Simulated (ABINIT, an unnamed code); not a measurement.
**BN (F-43m): elastic constants by linear response**

How stiff is BN (F-43m), and how do its ions respond?

Main program and level: ABINIT 10.8.3; DFT LDA, scalar-relativistic, plane waves, PseudoDojo norm-conserving pseudopotentials.

The experiments to compare with:

“Equation of state of cubic boron nitride at high pressures and temperatures” (2007, arxiv:cond-mat/0702656) reports for BN, zinc blende, by single-crystal x-ray diffraction (micron-sized single crystals selected from powder, 295 K): lattice constant a (a at ambient conditions) 3.6152 ± 0.0002 Å.

For BN, zinc blende (cubic) (commercial high-pressure high-temperature grown grain, about 200 um), “Strong Confinment of optical fields using localised surface phonon polaritons in cubic Boron Nitride” (2018, arxiv:1812.11146) gives, by Raman scattering, 488 nm excitation: Raman mode (TO phonon at Gamma) 1056 cm⁻¹.

## (1) Starting point

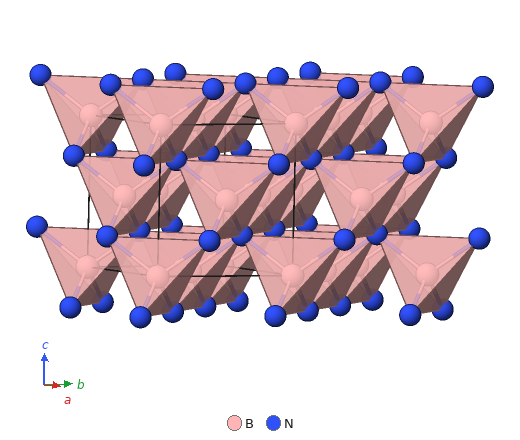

The starting structure, seen slightly off an axis (boron pink, nitrogen blue). 1×2×1 cells are drawn. This picture shows the conventional cell, with its axes. Some periodic images of atoms are drawn too.

Coordinates:

```cif
data_structure
_symmetry_space_group_name_H-M 'F-43m'
_symmetry_Int_Tables_number 216
_cell_length_a 3.5819
_cell_length_b 3.5819
_cell_length_c 3.5819
_cell_angle_alpha 90.000
_cell_angle_beta 90.000
_cell_angle_gamma 90.000
_cell_volume 45.96
loop_
_atom_site_label
_atom_site_type_symbol
_atom_site_symmetry_multiplicity
_atom_site_Wyckoff_symbol
_atom_site_fract_x
_atom_site_fract_y
_atom_site_fract_z
_atom_site_occupancy
B1 B 4 a 0.00000 0.00000 0.00000 1
N1 N 4 c 0.25000 0.25000 0.25000 1
```

## (2) Relaxation

Frequencies change by per cents with a per cent of volume, so the structure is first brought to rest at this level of theory.

The starting cell comes from a relaxation made beforehand in the unnamed code (LDA, PseudoDojo NC).

Input file relax.abi:

```
# relaxation
ionmov 2
optcell 2
dilatmx 1.08
ntime 40
tolmxf 2.0d-06
tolvrs 1.0d-14
prtwf 0
prtden 0
chksymtnons 0

# basis, mesh and filling
ecut 36.0
ecutsm 0.5
ngkpt 10 10 10
nshiftk 1
shiftk 0.0 0.0 0.0
istwfk *1
occopt 1
nband 4
nstep 100
diemac 9.0
prtebands 0
prtgsr 0
useylm 1

# cell and atoms
acell 3*1.0 Angstrom
rprim 
    0.0 1.790942308 1.790942308
    1.790942308 0.0 1.790942308
    1.790942308 1.790942308 0.0
ntypat 2
znucl 5 7
natom 2
typat 1 2
xred 
    0.0 0.0 0.0
    0.75 0.75 0.75
pp_dirpath "./pseudo"
pseudos "B.upf, N.upf"
```

On the command line:

```bash
> OMP_NUM_THREADS=1 mpirun -n 2 abinit relax.abi > relax.log
```

Numbers of over 12 decimals in the logs are rounded to 6 here.

relax.abo, the main output file:

```text
[banners, grids, parts of the stress and lines that vanish by symmetry left out]
- input  file    -> relax.abi
- output file    -> relax.abo
- root for input  files -> relaxi
[...]
Symmetries : space group F-4 3 m (#216); Bravais cF (face-center cubic)
[...]
mpw =        1025          nfft =       27000          nkpt =          47
[...]
== DATASET  1 ==================================================================
[...]
cutoff_energies: {ecut:  36.0, pawecutdg:  -1.0, }
[...]
ETOT  1  -13.384155541055    -1.338E+01 4.149E-01 1.527E+02
 ETOT  2  -13.404371910735    -2.022E-02 1.022E-04 8.111E+01
 ETOT  3  -13.425086298438    -2.071E-02 3.909E-04 2.334E+00
 ETOT  4  -13.425645587963    -5.593E-04 8.865E-06 9.828E-03
 ETOT  5  -13.425648099278    -2.511E-06 2.285E-07 1.336E-04
[...]
At SCF step   11       vres2   =  9.82E-17 < tolvrs=  1.00E-14 =>converged.
[...]
sigma(1 1)= -9.58059110E-07  sigma(3 2)=  0.00000000E+00
  sigma(2 2)= -9.58059110E-07  sigma(3 1)=  0.00000000E+00
  sigma(3 3)= -9.58059110E-07  sigma(2 1)=  0.00000000E+00
[...]
convergence: {deltae:  1.723E-13, res2:  9.823E-17, residm:  3.129E-18, diffor: null, }
etotal    :  -1.34256481E+01
[...]
ETOT  1  -13.425648119191    -1.343E+01 5.968E-09 5.602E-05
[...]
At SCF step    8       vres2   =  8.68E-17 < tolvrs=  1.00E-14 =>converged.
[...]
sigma(1 1)=  2.54164831E-07  sigma(3 2)=  0.00000000E+00
  sigma(2 2)=  2.54164831E-07  sigma(3 1)=  0.00000000E+00
  sigma(3 3)=  2.54164831E-07  sigma(2 1)=  0.00000000E+00
[...]
convergence: {deltae: -1.776E-15, res2:  8.680E-17, residm:  9.862E-20, diffor: null, }
etotal    :  -1.34256481E+01
[...]
ETOT  1  -13.425648130820    -1.343E+01 4.703E-10 2.463E-06
[...]
ETOT  6  -13.425648131346    -5.329E-14 5.189E-18 5.634E-14
 ETOT  7  -13.425648131346    -2.132E-14 4.078E-19 8.154E-16
 At SCF step    7       vres2   =  8.15E-16 < tolvrs=  1.00E-14 =>converged.
[...]
sigma(1 1)=  8.22092949E-10  sigma(3 2)=  0.00000000E+00
  sigma(2 2)=  8.22092949E-10  sigma(3 1)=  0.00000000E+00
  sigma(3 3)=  8.22092946E-10  sigma(2 1)=  0.00000000E+00
[...]
convergence: {deltae: -2.132E-14, res2:  8.154E-16, residm:  4.078E-19, diffor: null, }
etotal    :  -1.34256481E+01
[...]
At Broyd/MD step   3, gradients are converged :
[...]
sigma(1 1)=  8.22092949E-10  sigma(3 2)=  0.00000000E+00
  sigma(2 2)=  8.22092949E-10  sigma(3 1)=  0.00000000E+00
  sigma(3 3)=  8.22092946E-10  sigma(2 1)=  0.00000000E+00
[...]
- sigma(1 1)=  2.41868096E-05  sigma(3 2)=  0.00000000E+00
- sigma(2 2)=  2.41868096E-05  sigma(3 1)=  0.00000000E+00
- sigma(3 3)=  2.41868095E-05  sigma(2 1)=  0.00000000E+00
[...]
fcart     -0.0000000000E+00 -0.0000000000E+00 -0.0000000000E+00
           strten      8.2209294927E-10  8.2209294927E-10  8.2209294580E-10
================================================================================

[key lines of the parts left out:]
pressure_GPa:  -2.4187E-05
Total energy (etotal) [Ha]= -1.34256481313464E+01
```

The job ended after 16 s (2 MPI ranks of AMD EPYC 7R43, shared host; 31 s of CPU time).

Little changed from the start: no atom moved by 0.005 Å and no cell edge by 0.1 %.

Read from the output:

- volume per atom: 5.745 Å³
- pressure: -2.42e-5 GPa

## (3) Self-consistent run for the response

First-order wavefunctions inherit every error of the ground state, hence the very tight tolvrs. The mesh is shifted off Γ, since shifted meshes converge sums over the zone faster. ecutsm smooths the kinetic energy at the cutoff, which the strain response needs since the basis changes with the cell.

Input file gs.abi:

```
# ground state
tolvrs 1.0d-16
prtden 1
prtwf 1

# basis, mesh and filling
ecut 36.0
ecutsm 0.5
ngkpt 8 8 8
nshiftk 4
shiftk 
    0.5 0.5 0.5
    0.5 0.0 0.0
    0.0 0.5 0.0
    0.0 0.0 0.5
istwfk *1
occopt 1
nband 4
nstep 100
diemac 9.0
prtebands 0
prtgsr 0
useylm 1

# cell and atoms
acell 3*1.0 Angstrom
rprim 
    0.0 1.790982991 1.790982991
    1.790982991 0.0 1.790982991
    1.790982991 1.790982991 0.0
ntypat 2
znucl 5 7
natom 2
typat 1 2
xred 
    0.0 0.0 0.0
    0.75 0.75 0.75
pp_dirpath "./pseudo"
pseudos "B.upf, N.upf"
```

On the command line:

```bash
> OMP_NUM_THREADS=1 mpirun -n 2 abinit gs.abi > gs.log
```

gs.abo, the main output file:

```text
[banners, grids, parts of the stress and lines that vanish by symmetry left out]
- input  file    -> gs.abi
- output file    -> gs.abo
- root for input  files -> gsi
[...]
Symmetries : space group F-4 3 m (#216); Bravais cF (face-center cubic)
[...]
mpw =         814          nfft =       19683          nkpt =          60
[...]
== DATASET  1 ==================================================================
[...]
cutoff_energies: {ecut:  36.0, pawecutdg:  -1.0, }
[...]
ETOT  1  -13.382269959093    -1.338E+01 2.808E-01 1.129E+02
 ETOT  2  -13.403463377794    -2.119E-02 7.225E-04 6.167E+01
 ETOT  3  -13.425113610243    -2.165E-02 4.026E-04 1.621E+00
 ETOT  4  -13.425645732867    -5.321E-04 8.939E-06 7.465E-03
 ETOT  5  -13.425648353384    -2.621E-06 2.037E-07 1.113E-04
[...]
ETOT 11  -13.425648387422     1.226E-13 1.543E-18 1.650E-16
 ETOT 12  -13.425648387422    -1.776E-14 2.740E-21 4.829E-20
 At SCF step   12       vres2   =  4.83E-20 < tolvrs=  1.00E-16 =>converged.
[...]
sigma(1 1)= -7.78606495E-07  sigma(3 2)=  0.00000000E+00
  sigma(2 2)= -7.78606495E-07  sigma(3 1)=  0.00000000E+00
  sigma(3 3)= -7.78606495E-07  sigma(2 1)=  0.00000000E+00
[...]
convergence: {deltae: -1.776E-14, res2:  4.829E-20, residm:  2.740E-21, diffor: null, }
etotal    :  -1.34256484E+01
[...]
sigma(1 1)= -7.78606495E-07  sigma(3 2)=  0.00000000E+00
  sigma(2 2)= -7.78606495E-07  sigma(3 1)=  0.00000000E+00
  sigma(3 3)= -7.78606495E-07  sigma(2 1)=  0.00000000E+00
[...]
- sigma(1 1)= -2.29073940E-02  sigma(3 2)=  0.00000000E+00
- sigma(2 2)= -2.29073940E-02  sigma(3 1)=  0.00000000E+00
- sigma(3 3)= -2.29073940E-02  sigma(2 1)=  0.00000000E+00
[...]
fcart     -0.0000000000E+00 -0.0000000000E+00 -0.0000000000E+00
           strten     -7.7860649485E-07 -7.7860649485E-07 -7.7860649485E-07
================================================================================

[key lines of the parts left out:]
pressure_GPa:   2.2907E-02
```

Elapsed: 9.3 s, on 2 MPI ranks.

Numbers from this step:

* pressure: 0.02291 GPa

The cell stands at 0.023 GPa, close enough for phonons.

## (4) Empty bands

Empty bands on the ground state's density check that the gap assumed so far is there in this cell.

Input file gap.abi:

```
# empty bands on the ground state's density
iscf -2
getden_filepath "gso_DEN"
tolwfr 1.0d-12
nbdbuf 2
prtwf 0

# basis, mesh and filling
ecut 36.0
ecutsm 0.5
ngkpt 12 12 12
nshiftk 1
shiftk 0.0 0.0 0.0
istwfk *1
occopt 1
nband 8
nstep 100
diemac 9.0
prtebands 0
prtgsr 0
useylm 1

# cell and atoms
acell 3*1.0 Angstrom
rprim 
    0.0 1.790982991 1.790982991
    1.790982991 0.0 1.790982991
    1.790982991 1.790982991 0.0
ntypat 2
znucl 5 7
natom 2
typat 1 2
xred 
    0.0 0.0 0.0
    0.75 0.75 0.75
pp_dirpath "./pseudo"
pseudos "B.upf, N.upf"
```

On the command line:

```bash
> OMP_NUM_THREADS=1 mpirun -n 2 abinit gap.abi > gap.log
```

gap.abo, the main output file:

```text
[banners, grids, parts of the stress and lines that vanish by symmetry left out]
- input  file    -> gap.abi
- output file    -> gap.abo
- root for input  files -> gapi
[...]
Symmetries : space group F-4 3 m (#216); Bravais cF (face-center cubic)
[...]
mpw =         821          nfft =       19683          nkpt =          72
[...]
== DATASET  1 ==================================================================
[...]
cutoff_energies: {ecut:  36.0, pawecutdg:  -1.0, }
[...]
-outvars: echo values of variables after computation
            acell      1.8897261259E+00  1.8897261259E+00  1.8897261259E+00 Bohr
================================================================================
```

Run time: 12 s. Hardware: 2 MPI ranks.

This step gave:

* gap on the k-mesh: 4.455 eV

In this cell the gap on the mesh is 4.5 eV, indirect (smallest direct 8.9 eV), so fixed occupations hold.

## (5) Linear response at Γ

The derivative of the wavefunctions by k comes first, since the response to a field is built on it; then the field and the displacements that symmetry doesn't supply are solved at q = 0. Strain perturbations add the elastic and piezoelectric tensors.

It reads the wavefunctions written in step 3.

Input file dfpt_gamma.abi:

```
ndtset 2

# common to the responses
getwfk_filepath "gso_WFK"
kptopt 2
nqpt 1
qpt 0.0 0.0 0.0
asr 0
chneut 0

# d/dk
rfelfd1 2
rfdir1 1 1 1
iscf1 -3
tolwfr1 1.0d-20

# displacements, field, strain
rfphon2 1
rfatpol2 1 2
rfdir2 1 1 1
rfelfd2 3
getddk2 1
rfstrs2 3
tolvrs2 1.0d-10
prtwf2 0

# basis, mesh and filling
ecut 36.0
ecutsm 0.5
ngkpt 8 8 8
nshiftk 4
shiftk 
    0.5 0.5 0.5
    0.5 0.0 0.0
    0.0 0.5 0.0
    0.0 0.0 0.5
istwfk *1
occopt 1
nband 4
nstep 100
diemac 9.0
prtebands 0
prtgsr 0
useylm 1

# cell and atoms
acell 3*1.0 Angstrom
rprim 
    0.0 1.790982991 1.790982991
    1.790982991 0.0 1.790982991
    1.790982991 1.790982991 0.0
ntypat 2
znucl 5 7
natom 2
typat 1 2
xred 
    0.0 0.0 0.0
    0.75 0.75 0.75
pp_dirpath "./pseudo"
pseudos "B.upf, N.upf"
```

On the command line:

```bash
> OMP_NUM_THREADS=1 mpirun -n 2 abinit dfpt_gamma.abi > dfpt_gamma.log
```

dfpt_gamma.abo, the main output file:

```text
[banners, grids, parts of the stress and lines that vanish by symmetry left out]
- input  file    -> dfpt_gamma.abi
- output file    -> dfpt_gamma.abo
- root for input  files -> dfpt_gammai
[...]
DATASET    1 : space group F-4 3 m (#216); Bravais cF (face-center cubic)
[...]
nfft =       19683          nkpt =        1024
[...]
DATASET    2 : space group F-4 3 m (#216); Bravais cF (face-center cubic)
[...]
nfft =       19683          nkpt =        1024
[...]
== DATASET  1 ==================================================================
[...]
cutoff_energies: {ecut:  36.0, pawecutdg:  -1.0, }
[...]
-  7.00000   5.00000  180309                  znucl, zion, pspdat
[...]
Perturbation : derivative vs k along direction   1
[...]
-ETOT  1  -21.276123353203     -2.128E+01 3.761E+00 0.000E+00
 ETOT  2  -21.343240279641     -6.712E-02 1.630E-01 0.000E+00
 ETOT  3  -21.343706172308     -4.659E-04 2.634E-04 0.000E+00
 ETOT  4  -21.343710883229     -4.711E-06 2.743E-06 0.000E+00
 ETOT  5  -21.343710940215     -5.699E-08 9.441E-08 0.000E+00
[...]
At SCF step   13   max residual=  1.00E-20 < tolwfr=  1.00E-20 =>converged.
[...]
Perturbation : derivative vs k along direction   2
[...]
-ETOT  1  -21.276123351598     -2.128E+01 3.761E+00 0.000E+00
[...]
At SCF step   13   max residual=  1.00E-20 < tolwfr=  1.00E-20 =>converged.
[...]
Perturbation : derivative vs k along direction   3
[...]
-ETOT  1  -21.276123349993     -2.128E+01 3.761E+00 0.000E+00
[...]
At SCF step   13   max residual=  1.00E-20 < tolwfr=  1.00E-20 =>converged.
[...]
1        1       1.1231791120    0.0000000000
     1        2       0.5615895560    0.0000000000
     1        3       0.5615895560   -0.0000000000
     2        1       0.5615895560    0.0000000000
     2        2       1.1231791121   -0.0000000000
     2        3       0.5615895560   -0.0000000000
     3        1       0.5615895560   -0.0000000000
     3        2       0.5615895560   -0.0000000000
     3        3       1.1231791121   -0.0000000000
[...]
== DATASET  2 ==================================================================
[...]
cutoff_energies: {ecut:  36.0, pawecutdg:  -1.0, }
[...]
Perturbation : displacement of atom   1   along direction   1
[...]
-ETOT  1   6.298077     -1.334E+02 7.286E-01 4.720E+02
[...]
At SCF step    8       vres2   =  8.19E-11 < tolvrs=  1.00E-10 =>converged.
[...]
Perturbation : displacement of atom   2   along direction   1
[...]
-ETOT  1   8.166999     -8.385E+02 3.885E+00 1.817E+03
[...]
At SCF step    9       vres2   =  3.56E-11 < tolvrs=  1.00E-10 =>converged.
[...]
Perturbation : homogeneous electric field along direction   1
[...]
-ETOT  1  -55.288384839279     -5.529E+01 7.062E+00 1.697E+03
[...]
At SCF step   10       vres2   =  2.37E-12 < tolvrs=  1.00E-10 =>converged.
[...]
-ETOT  1   3.895661     -1.275E+01 1.537E+01 2.636E+03
[...]
At SCF step    9       vres2   =  2.12E-12 < tolvrs=  1.00E-10 =>converged.
[...]
-ETOT  1   3.895514     -1.275E+01 1.537E+01 2.635E+03
[...]
-ETOT  1   3.896582     -1.275E+01 1.537E+01 2.636E+03
[...]
-ETOT  1   1.628446     -1.002E+01 2.588E+00 1.195E+03
[...]
-ETOT  1   1.628404     -1.002E+01 2.588E+00 1.195E+03
[...]
At SCF step    8       vres2   =  8.45E-13 < tolvrs=  1.00E-10 =>converged.
[...]
-ETOT  1   1.628337     -1.002E+01 2.588E+00 1.195E+03
[...]
ETOT  7   1.283073     -1.995E-11 6.134E-12 2.608E-10
 ETOT  8   1.283073     -2.167E-13 1.682E-13 7.999E-13
 At SCF step    8       vres2   =  8.00E-13 < tolvrs=  1.00E-10 =>converged.
[...]
Dielectric tensor, in cartesian coordinates,
[...]
1    4   1    4         4.5068986793        -0.0000000000
   1    4   2    4        -0.0000000000        -0.0000000000
   1    4   3    4        -0.0000000000        -0.0000000000
   2    4   1    4        -0.0000000000        -0.0000000000
   2    4   2    4         4.5068986793        -0.0000000000
   2    4   3    4        -0.0000000000        -0.0000000000
   3    4   1    4        -0.0000000000        -0.0000000000
   3    4   2    4        -0.0000000000        -0.0000000000
   3    4   3    4         4.5068986793        -0.0000000000
  Effective charges, in cartesian coordinates,
[...]
1    1   1    4         1.8785099513         0.0000000000
   2    1   1    4        -0.0000000000         0.0000000000
   3    1   1    4         0.0000000000         0.0000000000
   1    2   1    4        -1.8785000658         0.0000000000
   2    2   1    4        -0.0000000000         0.0000000000
[...]
Effective charges, in cartesian coordinates,
[...]
Rigid-atom elastic tensor , in cartesian coordinates,
[...]
Rigid-atom proper piezoelectric tensor, in cartesian coordinates,
[...]
2    4   2    6         0.0172758721         0.0000000000
   2    4   3    6         0.0000000000         0.0000000000
   3    4   1    5         0.0000000000         0.0000000000
   3    4   2    5         0.0000000000         0.0000000000
   3    4   3    5         0.0000000000         0.0000000000
   3    4   1    6         0.0000000000         0.0000000000
   3    4   2    6         0.0000000000         0.0000000000
   3    4   3    6         0.0172758721         0.0000000000
  Phonon wavevector (reduced coordinates) :  0.00000  0.00000  0.00000
 Phonon energies in Hartree :
[...]
Phonon frequencies in cm-1    :
-  6.286771E-01  6.286772E-01  6.286774E-01  1.068350E+03  1.068350E+03
-  1.068350E+03
  Phonon at Gamma, with non-analyticity in the
[...]
Phonon energies in Hartree :
[...]
Phonon frequencies in cm-1    :
-  6.286771E-01  6.286772E-01  6.286797E-01  1.068350E+03  1.068350E+03
-  1.300363E+03
  Phonon at Gamma, with non-analyticity in the
[...]
Phonon energies in Hartree :
[...]
Phonon frequencies in cm-1    :
-  6.286771E-01  6.286774E-01  6.286795E-01  1.068350E+03  1.068350E+03
-  1.300363E+03
  Phonon at Gamma, with non-analyticity in the
[...]
Phonon energies in Hartree :
[...]
Phonon frequencies in cm-1    :
-  6.286772E-01  6.286774E-01  6.286794E-01  1.068350E+03  1.068350E+03
-  1.300363E+03
[...]
fcart2     0.0000000000E+00  0.0000000000E+00  0.0000000000E+00
           strten2     0.0000000000E+00  0.0000000000E+00  0.0000000000E+00
================================================================================
```

It took 9.3 min on 2 MPI ranks; 19 min of CPU time.

Read from the output:

| Item | Value |
| --- | --- |
| miss of the charge sum rule | 9.89e-6 e |
| largest acoustic frequency at the zone centre before the sum rule | 0.63 cm⁻¹ |
| highest optical zone-centre mode (no LO-TO term) | 1068 cm⁻¹ |
| lowest optical zone-centre mode | 1068 cm⁻¹ |
| mean high-frequency dielectric constant | 4.507 |
| largest Born charge in size (third of the trace) | 1.879 e |

Born charge (rows field, columns displacement), before the sum rule (e), principal values of the symmetric part by kind of site:

| atom | atoms with these values | low | middle | high | mean |
| --- | --- | --- | --- | --- | --- |
| B1 | 1 | 1.88 | 1.88 | 1.88 | 1.88 |
| N2 | 1 | -1.88 | -1.88 | -1.88 | -1.88 |

In full for N2:

```
-1.88  0.00  0.00
 0.00 -1.88  0.00
 0.00  0.00 -1.88
```

High-frequency dielectric tensor:

```
4.51 0.00 0.00
0.00 4.51 0.00
0.00 0.00 4.51
```

The acoustic modes at Γ come out as far as 0.6 cm⁻¹ from zero, where they should vanish, a small numerical error; the Born charges miss their sum rule by 9.9e-6 e, which is good.

[end of part 1 of 3]

[Host names and launcher messages were left out of these logs when they were recorded.]

[Logs are printed without paths, hosts, clocks, repeated set-up lines and the standing remarks that a program may print on its own settings, such as how far it seeks lower states.]

[Hosts, paths, dates, database ids (printed as entryN), source tags and the programs' standing remarks are cut or masked in the printed files.]
